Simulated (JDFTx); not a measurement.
**Density-of-states run of CoCN**

The run: density-of-states run of CoCN (R3m, 3 atoms in the cell). Method and program: Kohn-Sham DFT of a periodic cell, PBE, DFT+U, PseudoDojo-SR-PBE-0.5-standard, spin-polarised (JDFTx 1.7.0 (patched build)).

The structure derives from a Materials Project entry.

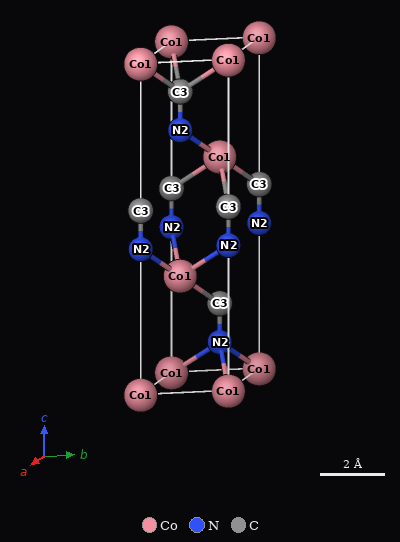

**Figure 1.** The structure as given in the input (ball-and-stick view of the cell 3 times as large as that of the calculation, set on its symmetry axes, seen slightly off an axis; atoms are numbered from 1 in the order of the input). An atom can appear more than once, as a periodic image.

The input
```
lattice \
    2.6493737846    -2.6493737846     0.0000000000 \
    1.5296166678     1.5296166678    -3.0592333355 \
    6.8163135636     6.8163135636     6.8163135636
coords-type Cartesian
ion Co     0.0000000000     0.0000000000     0.0512245964 1
ion N      0.0000000000     0.0000000000    11.4889101440 1
ion C      0.0000000000     0.0000000000     9.0972770884 1

ion-species pseudo/Co.upf
ion-species pseudo/N.upf
ion-species pseudo/C.upf
elec-cutoff 48 384
elec-ex-corr gga-PBE
kpoint-folding 6 6 6
elec-smearing Fermi 0.0018374661
elec-n-bands 21
spintype z-spin
initial-magnetic-moments Co 2
elec-initial-magnetization 2 no
add-U Co d 0.073499
electronic-SCF nIterations 100 energyDiffThreshold 1e-08
electronic-minimize nIterations 30 energyDiffThreshold 1e-7
converge-empty-states yes
forces-output-coords Cartesian
density-of-states Esigma 0.003 \
  Total \
  OrthoOrbital Co 1 1s \
  OrthoOrbital Co 1 2s \
  OrthoOrbital Co 1 p \
  OrthoOrbital Co 1 d \
  OrthoOrbital N 1 s \
  OrthoOrbital N 1 p \
  OrthoOrbital C 1 s \
  OrthoOrbital C 1 p

dump-name run.$VAR
dump End Ecomponents EigStats BandEigs Kpoints Forces Stress DOS ElecDensity Dtot
```

Hardware: 1 thread of AMD EPYC (Zen 5), 32 GiB of memory available, shared host.

Run as:
```bash
jdftx -c 1 -i CoCN.in -o CoCN.out
```

The program's output
```
*************** JDFTx 1.7.0 (patched build) ***************

Input parsed successfully to the following command list (including defaults):
[... the input with its defaults ...]

---------- Setting up symmetries ----------

Non-trivial transmission matrix:
[   1   0   0  ]
[  -1   1   0  ]
[   0  -1   1  ]
with reduced lattice vectors:
[      5.298748     -2.649374      0.000000  ]
[      0.000000      4.588850     -3.059233  ]
[      0.000000      0.000000      6.816314  ]

Found 12 point-group symmetries of the bravais lattice
Found 6 space-group symmetries with basis
Applied RMS atom displacement 2.40882e-11 bohrs to make symmetries exact.

---------- Initializing the Grid ----------
R =
[      2.64937     -2.64937            0  ]
[      1.52962      1.52962     -3.05923  ]
[      6.81631      6.81631      6.81631  ]
unit cell volume = 165.74
G =
[    1.18579   0.684614   0.307262  ]
[   -1.18579   0.684614   0.307262  ]
[ -1.94452e-17   -1.36923   0.307262  ]
Minimum fftbox size, Smin = [  68  68  68  ]
Chosen fftbox size, S = [  70  70  70  ]

---------- Initializing tighter grid for wavefunction operations ----------
R =
[      2.64937     -2.64937            0  ]
[      1.52962      1.52962     -3.05923  ]
[      6.81631      6.81631      6.81631  ]
unit cell volume = 165.74
G =
[    1.18579   0.684614   0.307262  ]
[   -1.18579   0.684614   0.307262  ]
[ -1.94452e-17   -1.36923   0.307262  ]
Minimum fftbox size, Smin = [  48  48  48  ]
Chosen fftbox size, S = [  48  48  48  ]

---------- Exchange Correlation functional ----------
Initalized PBE GGA exchange.
Initalized PBE GGA correlation.

---------- Setting up pseudopotentials ----------
Width of ionic core gaussian charges (only for fluid interactions / plotting) set to 0

Reading pseudopotential file 'pseudo/Co.upf':
  'Co' pseudopotential, 'PBE' functional
  Generated using ONCVPSP code by D. R. Hamann
  17 valence electrons, 4 orbitals, 6 projectors, 1001 radial grid points, with lMax = 2
    3S    l: 0   occupation:  2.0   eigenvalue: -3.763303
    3P    l: 1   occupation:  6.0   eigenvalue: -2.412101
    3D    l: 2   occupation:  7.0   eigenvalue: -0.301498
    4S    l: 0   occupation:  2.0   eigenvalue: -0.201022
  Core radius for overlap checks: 1.60 bohrs.

Reading pseudopotential file 'pseudo/N.upf':
  'N' pseudopotential, 'PBE' functional
  Generated using ONCVPSP code by D. R. Hamann
  5 valence electrons, 2 orbitals, 4 projectors, 1001 radial grid points, with lMax = 1
    2S    l: 0   occupation:  2.0   eigenvalue: -0.682907
    2P    l: 1   occupation:  3.0   eigenvalue: -0.260548
  Core radius for overlap checks: 1.31 bohrs.

Reading pseudopotential file 'pseudo/C.upf':
  'C' pseudopotential, 'PBE' functional
  Generated using ONCVPSP code by D. R. Hamann
  4 valence electrons, 2 orbitals, 4 projectors, 1001 radial grid points, with lMax = 1
    2S    l: 0   occupation:  2.0   eigenvalue: -0.505335
    2P    l: 1   occupation:  2.0   eigenvalue: -0.194238
  Core radius for overlap checks: 1.21 bohrs.

Initialized 3 species with 3 total atoms.

Folded 1 k-points by 6x6x6 to 216 k-points.

---------- Setting up k-points, bands, fillings ----------
Adding inversion symmetry to k-mesh for non-inversion-symmetric unit cell.
Reduced to 32 k-points under symmetry.
Computing the number of bands and number of electrons
Calculating initial fillings.
nElectrons:  26.000000   nBands: 21   nStates: 64

----- Setting up reduced wavefunction bases (one per k-point) -----
average nbasis = 2632.560 , ideal nbasis = 2632.586

----- Initializing Supercell corresponding to k-point mesh -----
Lattice vector linear combinations in supercell:
[   6   0   0  ]
[   0   6   0  ]
[   0   0   6  ]
Supercell lattice vectors:
[  15.8962  -15.8962  0  ]
[  9.1777  9.1777  -18.3554  ]
[  40.8979  40.8979  40.8979  ]

---------- Setting up ewald sum ----------
Optimum gaussian width for ewald sums = 1.921352 bohr.
Real space sum over 2197 unit cells with max indices [  6  6  6  ]
Reciprocal space sum over 3375 terms with max indices [  7  7  7  ]

---------- Allocating electronic variables ----------
Initializing wave functions:  linear combination of atomic orbitals
Note: number of bands (21) exceeds available atomic orbitals (18)
Co (M=2) pseudo-atom majority spin occupations:   s ( 1 0.5 )  p ( 3 )  d ( 5 )
Co (M=2) pseudo-atom minority spin occupations:   s ( 1 0 )  p ( 3 )  d ( 3.5 )
N pseudo-atom occupations:   s ( 2 )  p ( 3 )
C pseudo-atom occupations:   s ( 2 )  p ( 2 )
	FillingsUpdate:  mu: +0.924986119  nElectrons: 26.000000  magneticMoment: [ Abs: 0.16848  Tot: +0.11382 ]
LCAOMinimize: Iter:   0  F: -149.8723417437918499  |grad|_K:  2.471e-02  alpha:  1.000e+00
	FillingsUpdate:  mu: +0.953397510  nElectrons: 26.000000  magneticMoment: [ Abs: 0.09744  Tot: -0.00652 ]
LCAOMinimize: Iter:   1  F: -153.5286487003753848  |grad|_K:  1.596e-02  alpha:  2.508e-01  linmin: -9.726e-02  cgtest:  8.584e-01
LCAOMinimize: Encountered beta<0, resetting CG.
[... 28 lines of inner loops ...]
LCAOMinimize: Iter:  15  F: -157.9954429757177365  |grad|_K:  1.104e-05  alpha:  3.062e-01  linmin: -1.865e-04  cgtest: -3.304e-03
	FillingsUpdate:  mu: +0.534639969  nElectrons: 26.000000  magneticMoment: [ Abs: 0.04065  Tot: +0.02322 ]
LCAOMinimize: Iter:  16  F: -157.9954437328656809  |grad|_K:  3.566e-06  alpha:  4.402e-01  linmin:  8.814e-04  cgtest: -1.753e-02
LCAOMinimize: Converged (|Delta F|<1.000000e-06 for 2 iters).

-------- Electronic minimization -----------
Will mix electronic density at each iteration.
	FillingsUpdate:  mu: +0.534639969  nElectrons: 26.000000  magneticMoment: [ Abs: 0.04065  Tot: +0.02322 ]
	FillingsUpdate:  mu: +0.526879439  nElectrons: 26.000000  magneticMoment: [ Abs: 0.04065  Tot: +0.02322 ]
SCF: Cycle:  0   F: -158.073772541581235   dF: -7.833e-02   |Residual|: 2.052e-01   |deigs|: 1.023e-01
	FillingsUpdate:  mu: +0.493335234  nElectrons: 26.000000  magneticMoment: [ Abs: 0.02517  Tot: +0.02018 ]
SCF: Cycle:  1   F: -158.025929876803019   dF: +4.784e-02   |Residual|: 2.699e-01   |deigs|: 4.188e-02
	FillingsUpdate:  mu: +0.510680853  nElectrons: 26.000000  magneticMoment: [ Abs: 0.02012  Tot: +0.01572 ]
SCF: Cycle:  2   F: -158.101350987648146   dF: -7.542e-02   |Residual|: 5.396e-02   |deigs|: 2.346e-02
	FillingsUpdate:  mu: +0.508128318  nElectrons: 26.000000  magneticMoment: [ Abs: 0.00946  Tot: +0.00692 ]
SCF: Cycle:  3   F: -158.101790337744177   dF: -4.394e-04   |Residual|: 1.105e-02   |deigs|: 3.236e-03
	FillingsUpdate:  mu: +0.508310560  nElectrons: 26.000000  magneticMoment: [ Abs: 0.00700  Tot: +0.00526 ]
SCF: Cycle:  4   F: -158.101853009238312   dF: -6.267e-05   |Residual|: 6.050e-03   |deigs|: 3.154e-04
	FillingsUpdate:  mu: +0.508684523  nElectrons: 26.000000  magneticMoment: [ Abs: 0.00440  Tot: +0.00329 ]
SCF: Cycle:  5   F: -158.101865609202946   dF: -1.260e-05   |Residual|: 1.576e-03   |deigs|: 4.089e-04
	FillingsUpdate:  mu: +0.508701657  nElectrons: 26.000000  magneticMoment: [ Abs: 0.00283  Tot: +0.00211 ]
SCF: Cycle:  6   F: -158.101866141324876   dF: -5.321e-07   |Residual|: 9.036e-04   |deigs|: 4.341e-05
	FillingsUpdate:  mu: +0.508692250  nElectrons: 26.000000  magneticMoment: [ Abs: 0.00119  Tot: +0.00088 ]
SCF: Cycle:  7   F: -158.101866372929834   dF: -2.316e-07   |Residual|: 2.985e-04   |deigs|: 4.258e-05
	FillingsUpdate:  mu: +0.508694693  nElectrons: 26.000000  magneticMoment: [ Abs: 0.00070  Tot: +0.00051 ]
SCF: Cycle:  8   F: -158.101866403397793   dF: -3.047e-08   |Residual|: 1.829e-04   |deigs|: 1.983e-05
	FillingsUpdate:  mu: +0.508704558  nElectrons: 26.000000  magneticMoment: [ Abs: 0.00024  Tot: +0.00015 ]
SCF: Cycle:  9   F: -158.101866419953012   dF: -1.656e-08   |Residual|: 4.884e-05   |deigs|: 2.071e-05
	FillingsUpdate:  mu: +0.508703045  nElectrons: 26.000000  magneticMoment: [ Abs: 0.00008  Tot: +0.00005 ]
SCF: Cycle: 10   F: -158.101866422288651   dF: -2.336e-09   |Residual|: 2.106e-05   |deigs|: 1.443e-05
	FillingsUpdate:  mu: +0.508702000  nElectrons: 26.000000  magneticMoment: [ Abs: 0.00003  Tot: +0.00002 ]
SCF: Cycle: 11   F: -158.101866423136698   dF: -8.480e-10   |Residual|: 8.382e-06   |deigs|: 2.204e-05
SCF: Converged (|Delta E|<1.000000e-08 for 2 iters).

Setting wave functions to eigenvectors of Hamiltonian
Converging empty states (this may take a while): |deigs|: 1.370e-04

# Stress tensor in Cartesian coordinates [Eh/a0^3]:
[  4.52382e-05            0            0  ]
[            0  4.52382e-05            0  ]
[            0            0   0.00010749  ]

# Ionic positions in cartesian coordinates:
ion Co  -0.000000000000000  -0.000000000033390   0.051224596400000 1
ion N   0.000000000000000   0.000000000022543  11.488910143999998 1
ion C  -0.000000000000000   0.000000000010847   9.097277088399998 1

# Forces in Cartesian coordinates:
force Co  -0.000000000000000   0.000000000000000   0.000345282950351 1
force N   0.000000000000000   0.000000000000001  -0.000436205633637 1
force C   0.000000000000000  -0.000000000000000   0.000090421439903 1

# Energy components:
   Eewald =     -102.1178152408147071
       EH =       50.5134562647267629
     Eloc =     -143.5244051205706342
      Enl =      -20.0891933589863392
      Exc =      -33.2007938283819826
 Exc_core =       11.2408664869721875
       KE =       79.0282898045882973
        U =        0.0481137307489101
-------------------------------------
     Etot =     -158.1014812617175096
       TS =        0.0003851614191854
-------------------------------------
        F =     -158.1018664231366984

IonicMinimize: Iter:   0  F: -158.101866423136698  |grad|_K:  1.879e-04
IonicMinimize: None of the convergence criteria satisfied after 0 iterations.

#--- Lowdin population analysis ---
# oxidation-state Co +0.847
# magnetic-moments Co +0.000
# oxidation-state N -0.427
# magnetic-moments N +0.000
# oxidation-state C -0.291
# magnetic-moments C -0.000

Dumping 'run.eigStats' ...
	eMin: -2.972994 at state 31 ( [ +0.500000 +0.500000 +0.500000 ] spin 1 )
	HOMO: +0.507764 at state 36 ( [ +0.000000 +0.166667 +0.166667 ] spin -1 )
	mu  : +0.508704
	LUMO: +0.509196 at state 11 ( [ +0.000000 +0.333333 -0.333333 ] spin 1 )
	eMax: +1.205198 at state 32 ( [ +0.000000 +0.000000 +0.000000 ] spin -1 )
	HOMO-LUMO gap: +0.001432
	Optical gap  : +0.010788 at state 43 ( [ +0.000000 +0.333333 -0.333333 ] spin -1 )

WARNING: weighted densities of states are not symmetrized: those that the symmetries change (such as of
a px orbital, of one of several like atoms, of a slice or a sphere) need 'symmetries none'.
Done!
```

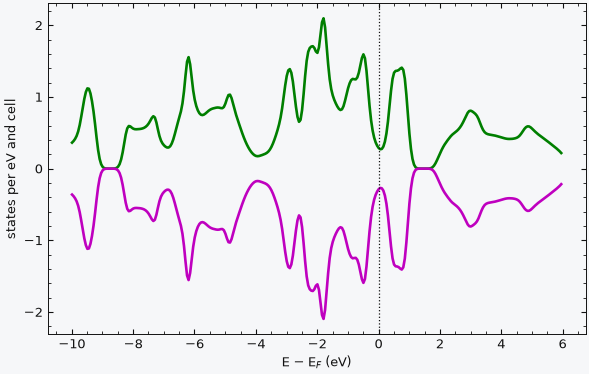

**Figure 2.** Density of states from the levels on the mesh of the run, whose fine structure reflects that mesh, with energies from the Fermi level of the run (spin down drawn downwards). At the top of the window the curve may fall because the computed bands end.

Summary

```tsv
quantity	value
outcome	converged
space group (tolerance 0.01 Å)	R3m (160)
electrons treated	26
free energy	−4302.1710 eV
Fermi energy	13.842 eV
gap on the k-point mesh	none (metallic)
net moment of the cell	0.00 μB
integrated absolute moment	0.00 μB
pressure	−1.94 GPa
largest force (length of the vector)	0.022 eV/Å
wall time	2.2 min
peak memory	0.3 GiB
```

Points of doubt noted for this run: coarse mesh.
